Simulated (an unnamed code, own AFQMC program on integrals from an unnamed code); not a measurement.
**CHGe (doublet): AFQMC on the coupled-cluster ladder at scale of all distances = 1.749, cc-pVDZ**

Aim: compute CHGe (doublet) with auxiliary-field quantum Monte Carlo on the same integrals as coupled cluster, and set the energies side by side.

Program: unnamed code, Gaussian basis, and an in-house AFQMC program on its integrals; all values are calculated. Level of theory: cc-pVDZ, frozen cores. These are calculated values, not measurements.

Plan: PBE (unrestricted); r2SCAN (unrestricted); PBE0 (unrestricted); B3LYP (unrestricted); wB97M-V (unrestricted); B2PLYP (unrestricted); CCSD(T) on UHF; CCSDT(Q) on UHF; Phaseless AFQMC, CISD trial on UHF; Phaseless AFQMC, single-determinant trial on UHF; Phaseless AFQMC, CISD trial on UHF.

12 further runs of the same task are left out: 12 that didn't finish.

### 1 The geometry

The geometry derives from a PBE0/def2-TZVP stationary point (not a proven minimum). All distances are scaled together. No spin-orbit coupling is included. The filled d shell of Ge may be among the frozen orbitals whatever the setting's name suggests; the logs give the count.

3 atoms, charge 0, spin multiplicity 2.

Atoms are counted from 1 here; the program's logs count them from 0.

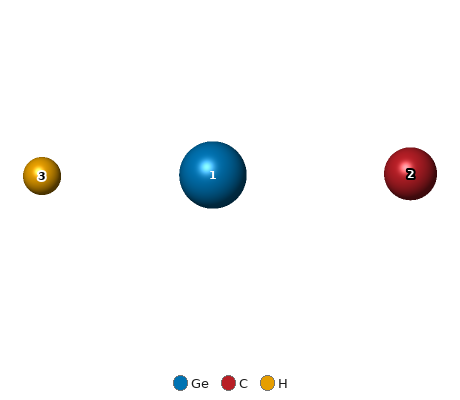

The geometry (germanium blue, carbon red, hydrogen amber); atoms are numbered from 1 in the order of the file.

### 2 PBE (unrestricted)

Input file in.yaml:

```yaml
crystal:
  periodic: [false, false, false]
  atoms:
    - {symbol: Ge, position_ang: [0.000000, 0.000000, 0.140383]}
    - {symbol: C, position_ang: [0.000000, 0.000000, -2.976520]}
    - {symbol: H, position_ang: [0.000000, 0.000000, 2.836136]}
basis:
  gaussian: {orbitals: cc-pVDZ}
magnetization: {spin_polarized: true, initial_magnetization: 1}
hamiltonian: {xc: {name: PBE}}
output: {orbitals: {seedname: orbitals}}
```

Launch:

```
$ dft run in.yaml --threads 1 --pin off --events-out ev --progress --plain --max-ram 1382MiB
```

Log:

```text
Functional definition: PBE
  name "PBE"
  cite "Perdew, Burke & Ernzerhof, Phys. Rev. Lett. 77, 3865 (1996) doi:10.1103/PhysRevLett.77.3865"
  parent pbe
  parameter kappa = 0.804
  parameter beta = 0.06672455060314922
  exchange = pbe_x(kappa = kappa, mu = beta*pi^2/3)
  correlation = pbe_c(beta = beta)
506 factors; integrals over basis functions are off by at most 1.2e-3 eV
mean field evaluation 1: about -57541.8919 eV, gradient 2.3e1 eV
mean field evaluation 2: about -57449.4487 eV, gradient 7.2e1 eV
mean field evaluation 4: about -57523.6449 eV, gradient 3.6e1 eV
mean field evaluation 8: about -57548.1400 eV, gradient 8.2e-2 eV
mean field evaluation 16: about -57549.5872 eV, gradient 7.9e-2 eV
mean field evaluation 32: about -57544.0647 eV, gradient 2.4e1 eV
mean field evaluation 64: about -57549.6516 eV, gradient 1.4e-3 eV
mean field evaluation 96: about -57549.3729 eV, gradient 2.9e0 eV
mean field evaluation 128: about -57544.7519 eV, gradient 1.7e1 eV
mean field evaluation 160: about -57549.1552 eV, gradient 1.5e-2 eV
mean field evaluation 192: about -57549.2639 eV, gradient 3.9e-1 eV
mean field evaluation 224: about -57549.5590 eV, gradient 1.4e0 eV
mean field evaluation 256: about -57549.6248 eV, gradient 4.6e-1 eV
mean field evaluation 288: about -57549.5669 eV, gradient 3.0e-1 eV
mean field evaluation 320: about -57546.7886 eV, gradient 6.1e0 eV
mean field evaluation 352: about -57546.4086 eV, gradient 9.3e0 eV
mean field evaluation 384: about -57549.5614 eV, gradient 9.4e-1 eV
mean field -57549.73999284 eV, -2114.9139361220 hartree, gradient 3.7e-6 eV, S^2 2.149594; 30 other end points of the search recorded, 0 dependent functions left out
reference -57549.74002500 eV, -2114.9139373038 hartree; 20, 19 occupied and 26, 27 virtual orbitals, 506 factors
Total energy: -57549.74002500 eV, -2114.9139373038 hartree
```

It took 13 s on 1 thread of Intel Xeon 6975P-C (Granite Rapids), shared host.

From the report: ⟨S²⟩ of the determinant 2.150 (pure doublet: 0.75). The determinant is far from a pure spin state, so its energy mixes those of several spin states (harmless only where they are near-degenerate, as at dissociation).

### 3 r2SCAN (unrestricted)

Edit in.yaml of step 2 so:

```diff
@@ -9,3 +9,2 @@
 magnetization: {spin_polarized: true, initial_magnetization: 1}
-hamiltonian: {xc: {name: PBE}}
-output: {orbitals: {seedname: orbitals}}
+hamiltonian: {xc: {name: r2SCAN}}
```

Launched as before.

Log (excerpt; [...] marks lines left out):

```text
Functional definition: r2SCAN
  name "r2SCAN"
  cite "Furness, Kaplan, Ning, Perdew & Sun, J. Phys. Chem. Lett. 11, 8208 (2020) doi:10.1021/acs.jpclett.0c02405"
  cite "Furness, Kaplan, Ning, Perdew & Sun, J. Phys. Chem. Lett. 11, 9248 (2020) doi:10.1021/acs.jpclett.0c03077"
  parent r2scan
[...]
506 factors; integrals over basis functions are off by at most 1.2e-3 eV
[...]
mean field -57558.76261635 eV, -2115.2455114205 hartree, gradient 2.6e-6 eV, S^2 2.332796; 31 other end points of the search recorded, 0 dependent functions left out
reference -57558.76262654 eV, -2115.2455117946 hartree; 20, 19 occupied and 26, 27 virtual orbitals, 506 factors
Total energy: -57558.76262654 eV, -2115.2455117946 hartree
```

Wall time 52 s (1 thread of Intel Xeon 6975P-C (Granite Rapids), shared host).

From the report: ⟨S²⟩ of the determinant 2.333 (pure doublet: 0.75). The determinant is far from a pure spin state, so its energy mixes those of several spin states (harmless only where they are near-degenerate, as at dissociation).

### 4 PBE0 (unrestricted)

Edit in.yaml of step 3 so:

```diff
@@ -9,2 +9,3 @@
 magnetization: {spin_polarized: true, initial_magnetization: 1}
-hamiltonian: {xc: {name: r2SCAN}}
+hamiltonian: {xc: {name: PBE0}}
+output: {orbitals: {seedname: orbitals}}
```

Same command.

Log (excerpt; [...] marks lines left out):

```text
Functional definition: PBE0
  name "PBE0"
  cite "Adamo & Barone, J. Chem. Phys. 110, 6158 (1999) doi:10.1063/1.478522"
  cite "Perdew, Burke & Ernzerhof, Phys. Rev. Lett. 77, 3865 (1996) doi:10.1103/PhysRevLett.77.3865"
  parent pbe
[...]
506 factors; integrals over basis functions are off by at most 1.2e-3 eV
[...]
mean field -57551.06294648 eV, -2114.9625537717 hartree, gradient 6.4e-6 eV, S^2 2.282023; 40 other end points of the search recorded, 0 dependent functions left out
reference -57551.06297091 eV, -2114.9625546693 hartree; 20, 19 occupied and 26, 27 virtual orbitals, 506 factors
Total energy: -57551.06297091 eV, -2114.9625546693 hartree
```

Run time: 23 s. Hardware: 1 thread of Intel Xeon 6975P-C (Granite Rapids), shared host.

From the report: ⟨S²⟩ of the determinant 2.282 (pure doublet: 0.75). The determinant is far from a pure spin state, so its energy mixes those of several spin states (harmless only where they are near-degenerate, as at dissociation).

### 5 B3LYP (unrestricted)

Edit in.yaml of step 4 so:

```diff
@@ -9,3 +9,2 @@
 magnetization: {spin_polarized: true, initial_magnetization: 1}
-hamiltonian: {xc: {name: PBE0}}
-output: {orbitals: {seedname: orbitals}}
+hamiltonian: {xc: {name: B3LYP}}
```

Launched as before.

Log (excerpt; [...] marks lines left out):

```text
Functional definition: B3LYP
  name "B3LYP"
  cite "Stephens, Devlin, Chabalowski & Frisch, J. Phys. Chem. 98, 11623 (1994) doi:10.1021/j100096a001"
  cite "Becke, Phys. Rev. A 38, 3098 (1988) doi:10.1103/PhysRevA.38.3098"
  cite "Lee, Yang & Parr, Phys. Rev. B 37, 785 (1988) doi:10.1103/PhysRevB.37.785"
  cite "Vosko, Wilk & Nusair, Can. J. Phys. 58, 1200 (1980) doi:10.1139/p80-159"
[...]
506 factors; integrals over basis functions are off by at most 1.2e-3 eV
[...]
mean field -57561.15760949 eV, -2115.3335257947 hartree, gradient 9.5e-6 eV, S^2 2.046655; 25 other end points of the search recorded, 0 dependent functions left out
reference -57561.15782602 eV, -2115.3335337522 hartree; 20, 19 occupied and 26, 27 virtual orbitals, 506 factors
Total energy: -57561.15782602 eV, -2115.3335337522 hartree
```

Wall time 19 s (1 thread of Intel Xeon 6975P-C (Granite Rapids), shared host).

From the report: ⟨S²⟩ of the determinant 2.047 (pure doublet: 0.75). The determinant is far from a pure spin state, so its energy mixes those of several spin states (harmless only where they are near-degenerate, as at dissociation).

### 6 wB97M-V (unrestricted)

Edit in.yaml of step 5 so:

```diff
@@ -9,2 +9,3 @@
 magnetization: {spin_polarized: true, initial_magnetization: 1}
-hamiltonian: {xc: {name: B3LYP}}
+hamiltonian: {xc: {name: wB97M-V}}
+output: {orbitals: {seedname: orbitals}}
```

Launched as before.

Log (excerpt; [...] marks lines left out):

```text
Functional definition: wB97M-V
  name "wB97M-V"
  cite "Mardirossian & Head-Gordon, J. Chem. Phys. 144, 214110 (2016) doi:10.1063/1.4952647"
  cite "Becke, J. Chem. Phys. 107, 8554 (1997) doi:10.1063/1.475007"
  cite "Vydrov & Van Voorhis, J. Chem. Phys. 133, 244103 (2010) doi:10.1063/1.3521275"
  # Of w^i u^j: cxij and so on, Table III.
[...]
  gx(w, u) = 1 - cx + cx01*u + cx10*w
  gss(w, u) = css00 + css04*u^4 + css10*w + css20*w^2 + css43*w^4*u^3
  gos(w, u) = cos00 + cos10*w + (cos20 + cos21*u)*w^2 + (cos60 + cos61*u)*w^6
[...]
      + integral(e_c_pw_mod_opposite_spin*gos(b97_w_opposite, b97_u_opposite)) + vv10(b, c)
506 factors; integrals over basis functions are off by at most 1.2e-3 eV
141 factors; integrals over basis functions are off by at most 4.6e-5 eV
[...]
mean field -57555.94698104 eV, -2115.1420387310 hartree, gradient 3.3e-6 eV, S^2 2.121676; 13 other end points of the search recorded, 0 dependent functions left out
reference -57555.94701331 eV, -2115.1420399169 hartree; 20, 19 occupied and 26, 27 virtual orbitals, 506 factors
Total energy: -57555.94701331 eV, -2115.1420399169 hartree
```

Run time: 40 s. Hardware: 1 thread of Intel Xeon 6975P-C (Granite Rapids), shared host.

From the report: ⟨S²⟩ of the determinant 2.122 (pure doublet: 0.75). The determinant is far from a pure spin state, so its energy mixes those of several spin states (harmless only where they are near-degenerate, as at dissociation).

### 7 B2PLYP (unrestricted)

Edit in.yaml of step 6 so:

```diff
@@ -9,3 +9,3 @@
 magnetization: {spin_polarized: true, initial_magnetization: 1}
-hamiltonian: {xc: {name: wB97M-V}}
-output: {orbitals: {seedname: orbitals}}
+hamiltonian: {xc: {name: B2PLYP}}
+correlation: {electrons: outside_noble_gas}
```

The command is unchanged.

Log (excerpt; [...] marks lines left out):

```text
Functional definition: B2PLYP
  name "B2PLYP"
  cite "Grimme, J. Chem. Phys. 124, 034108 (2006) doi:10.1063/1.2148954"
  cite "Becke, Phys. Rev. A 38, 3098 (1988) doi:10.1103/PhysRevA.38.3098"
  cite "Lee, Yang & Parr, Phys. Rev. B 37, 785 (1988) doi:10.1103/PhysRevB.37.785"
[...]
506 factors; integrals over basis functions are off by at most 1.2e-3 eV
[...]
mean field -57546.22499364 eV, -2114.7847622839 hartree, gradient 6.7e-8 eV, S^2 2.296129; 26 other end points of the search recorded, 0 dependent functions left out
15 core orbitals not correlated: weight in the atoms' cores, before any rotation towards them, 1.000 or more for the frozen orbitals, at most 0.000 for the correlated occupied ones
reference -57546.22513077 eV, -2114.7847673233 hartree; 5, 4 occupied and 26, 27 virtual orbitals, 506 factors
second order -3.68672163 eV of doubles, -0.00000000 eV of singles
Total energy: -57547.22054561 eV, -2114.8213481440 hartree
```

It took 23 s on 1 thread of Intel Xeon 6975P-C (Granite Rapids), shared host.

From the report: ⟨S²⟩ of the determinant 2.296 (pure doublet: 0.75). The determinant is far from a pure spin state, so its energy mixes those of several spin states (harmless only where they are near-degenerate, as at dissociation).

### 8 CCSD(T) on UHF

Edit in.yaml of step 7 so:

```diff
@@ -9,3 +9,2 @@
 magnetization: {spin_polarized: true, initial_magnetization: 1}
-hamiltonian: {xc: {name: B2PLYP}}
-correlation: {electrons: outside_noble_gas}
+correlation: {method: ccsd_t, electrons: outside_noble_gas, hamiltonian_folder: ham}
```

Launched as before.

Log (excerpt; [...] marks lines left out):

```text
Functional definition: HF
  name "HF"
  cite "Fock, Z. Phys. 61, 126 (1930) doi:10.1007/BF01340294"
  parent pbe
[...]
506 factors; integrals over basis functions are off by at most 1.2e-3 eV
[...]
mean field -57510.84658365 eV, -2113.4846296972 hartree, gradient 2.9e-6 eV, S^2 2.568107; 69 other end points of the search recorded, 0 dependent functions left out
determinant -57510.84658365 eV, -2113.4846296972 hartree, with singles and doubles -57514.72576983 eV, -2113.6271871598 hartree
determinant -57510.79691804 eV, -2113.4828045196 hartree, with singles and doubles -57514.74657194 eV, -2113.6279516234 hartree
determinant -57510.76176705 eV, -2113.4815127447 hartree, with singles and doubles -57514.71472185 eV, -2113.6267811542 hartree
determinant -57510.74653597 eV, -2113.4809530129 hartree, with singles and doubles -57514.36360299 eV, -2113.6138777739 hartree
[...]
determinant -57509.78986959 eV, -2113.4457961717 hartree, with singles and doubles -57514.72705043 eV, -2113.6272342211 hartree
determinant -57509.23589360 eV, -2113.4254379298 hartree, with singles and doubles -57514.38647409 eV, -2113.6147182716 hartree
determinant -57509.90128752 eV, -2113.4498907051 hartree, with singles and doubles -57514.81589208 eV, -2113.6304990915 hartree
determinant -57506.03991937 eV, -2113.3079880431 hartree, with singles and doubles -57512.23231518 eV, -2113.5355543916 hartree
15 core orbitals not correlated: weight in the atoms' cores, before any rotation towards them, 1.000 or more for the frozen orbitals, at most 0.000 for the correlated occupied ones
reference -57510.84658365 eV, -2113.4846296972 hartree; 5, 4 occupied and 26, 27 virtual orbitals, 506 factors
second order -2.69291121 eV of doubles, -0.00000000 eV of singles
cycle   1  -3.96397548 eV  change    1.6e-6 eV  update   4.1e-6
perturbative correction -0.13301953 eV, -0.0048883775 hartree
Total energy: -57514.94357865 eV, -2113.6351914866 hartree
```

Wall time 26 s (1 thread of Intel Xeon 6975P-C (Granite Rapids), shared host).

From the report: ⟨S²⟩ of the determinant 2.568 (pure doublet: 0.75); correlation -4.0970 eV; T1 0.063; largest double amplitude 0.19. The determinant is far from a pure spin state, so its energy mixes those of several spin states (harmless only where they are near-degenerate, as at dissociation).

This run also writes the integrals to the folder ham.

### 9 CCSDT(Q) on UHF

Edit in.yaml of step 8 so:

```diff
@@ -9,2 +9,2 @@
 magnetization: {spin_polarized: true, initial_magnetization: 1}
-correlation: {method: ccsd_t, electrons: outside_noble_gas, hamiltonian_folder: ham}
+correlation: {method: ccsdt_q, electrons: outside_noble_gas}
```

Same command.

Log (excerpt; [...] marks lines left out):

```text
Functional definition: HF
  name "HF"
  cite "Fock, Z. Phys. 61, 126 (1930) doi:10.1007/BF01340294"
  parent pbe
[...]
850 factors; integrals over basis functions are off by at most 2.5e-7 eV
[...]
mean field -57510.84660002 eV, -2113.4846302989 hartree, gradient 1.3e-6 eV, S^2 2.568106; 78 other end points of the search recorded, 0 dependent functions left out
determinant -57510.84660002 eV, -2113.4846302989 hartree, with singles and doubles -57514.72580020 eV, -2113.6271882761 hartree
determinant -57510.79693309 eV, -2113.4828050727 hartree, with singles and doubles -57514.74659964 eV, -2113.6279526414 hartree
determinant -57510.76178180 eV, -2113.4815132868 hartree, with singles and doubles -57514.71474693 eV, -2113.6267820759 hartree
determinant -57510.74657148 eV, -2113.4809543176 hartree, with singles and doubles -57514.36364651 eV, -2113.6138793733 hartree
[...]
determinant -57509.23592819 eV, -2113.4254392008 hartree, with singles and doubles -57514.38653210 eV, -2113.6147204032 hartree
determinant -57509.90130577 eV, -2113.4498913757 hartree, with singles and doubles -57514.81593209 eV, -2113.6305005619 hartree
determinant -57506.03993290 eV, -2113.3079885402 hartree, with singles and doubles -57512.23236162 eV, -2113.5355560984 hartree
15 core orbitals not correlated: weight in the atoms' cores, before any rotation towards them, 1.000 or more for the frozen orbitals, at most 0.000 for the correlated occupied ones
reference -57510.84660002 eV, -2113.4846302989 hartree; 5, 4 occupied and 26, 27 virtual orbitals, 850 factors
second order -2.69292255 eV of doubles, -0.00000000 eV of singles
cycle   1  -3.39401116 eV  change   -7.0e-1 eV  update   7.9e-2
[...]
cycle  78  -4.22778463 eV  change   -2.0e-7 eV  update   6.4e-7
perturbative correction -0.01828219 eV, -0.0006718583 hartree
Total energy: -57515.09266685 eV, -2113.6406703767 hartree
```

Run time: 48 s. Hardware: 1 thread of Intel Xeon 6975P-C (Granite Rapids), shared host.

From the report: ⟨S²⟩ of the determinant 2.568 (pure doublet: 0.75); correlation -4.2461 eV; T1 0.096; largest double amplitude 0.32. The determinant is far from a pure spin state, so its energy mixes those of several spin states (harmless only where they are near-degenerate, as at dissociation).

### 10 Phaseless AFQMC, CISD trial on UHF

It reads the integrals that the CCSD(T) run on this determinant wrote.

Launch:

```
$ afqmc ham --method phaseless --trial cisd --walkers 60 --populations 1 --least-time 40 --time-step 0.005 --steps-per-block 50 --equilibration-blocks 40 --max-blocks 300 --target-error 0.00072 --factor-cut 1e-05 --start spin_pure --seed 3858 --release-times 0.24,0.51,0.99,1.62,2.4 --release-step 0.03 --release-every 4 --taylor-order 6
```

Log:

```text
orbitals 31  electrons 5 4  factors 192 of 506
reference energy -2113.48462970 Eh
CCSD correlation -0.14567302 Eh in 23 cycles, weight of the determinant in the CISD state 0.7624
energy of the start -2113.597249 Eh
 block  time / (1/Eh)  mean weight  energy / Eh
     1     0.250  0.9997  -2113.609665
     2     0.500  1.0011  -2113.616388
     3     0.750  1.0003  -2113.620754
     4     1.000  1.0017  -2113.625340
     5     1.250  0.9997  -2113.631494
     6     1.500  1.0026  -2113.637150
     7     1.750  0.9993  -2113.637267
     8     2.000  0.9988  -2113.636627
     9     2.250  1.0006  -2113.642767
    10     2.500  0.9990  -2113.649126
    11     2.750  1.0019  -2113.644410
    16     4.000  1.0001  -2113.647161
    21     5.250  1.0025  -2113.648204
    26     6.500  1.0004  -2113.644253
    31     7.750  0.9981  -2113.646742
    36     9.000  1.0004  -2113.636781
    41    10.250  0.9977  -2113.639894
    46    11.500  1.0018  -2113.639497
    51    12.750  1.0006  -2113.634065
    56    14.000  0.9991  -2113.635292
    61    15.250  1.0012  -2113.638085
    66    16.500  0.9981  -2113.635400
    71    17.750  1.0020  -2113.632144
    76    19.000  1.0016  -2113.637271
    81    20.250  1.0011  -2113.634971
    86    21.500  0.9997  -2113.632830
    91    22.750  0.9996  -2113.638120
    96    24.000  0.9894  -2113.635454
   101    25.250  1.0004  -2113.632730
   106    26.500  1.0018  -2113.623304
   111    27.750  1.0004  -2113.632875
   116    29.000  0.9995  -2113.640394
   121    30.250  0.9986  -2113.640256
   126    31.500  1.0006  -2113.639801
   131    32.750  1.0009  -2113.637696
   136    34.000  1.0010  -2113.638761
   141    35.250  1.0019  -2113.639859
   146    36.500  1.0006  -2113.638198
   151    37.750  1.0003  -2113.640628
   156    39.000  0.9987  -2113.642171
   161    40.250  1.0026  -2113.636411
   166    41.500  0.9983  -2113.631715
   171    42.750  0.9994  -2113.645249
   176    44.000  1.0008  -2113.633290
   181    45.250  0.9991  -2113.634623
   186    46.500  1.0000  -2113.629468
   191    47.750  0.9990  -2113.636171
   196    49.000  1.0008  -2113.632333
blocks merged  error / Eh  count
     1  0.000337  160
     2  0.000419  80
     4  0.000506  40
     8  0.000619  20
    16  0.000502  10
released: time / (1/Eh)  energy / Eh  error  mean overlap
  0.24  -2113.637495  0.000770  1.0048
  0.51  -2113.638495  0.000863  0.9948
  0.99  -2113.638963  0.000835  0.9946
  1.62  -2113.638982  0.001147  0.9996
  2.40  -2113.637602  0.001415  1.0376
energy -2113.636651 +/- 0.000619 Eh
```

Energy -57514.9833 ± 0.0168 eV. Caveats: constraint bias not in the error.

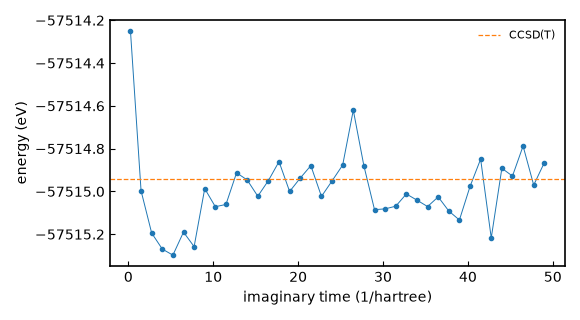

Block energies along the walk.

[end of part 1 of 2]
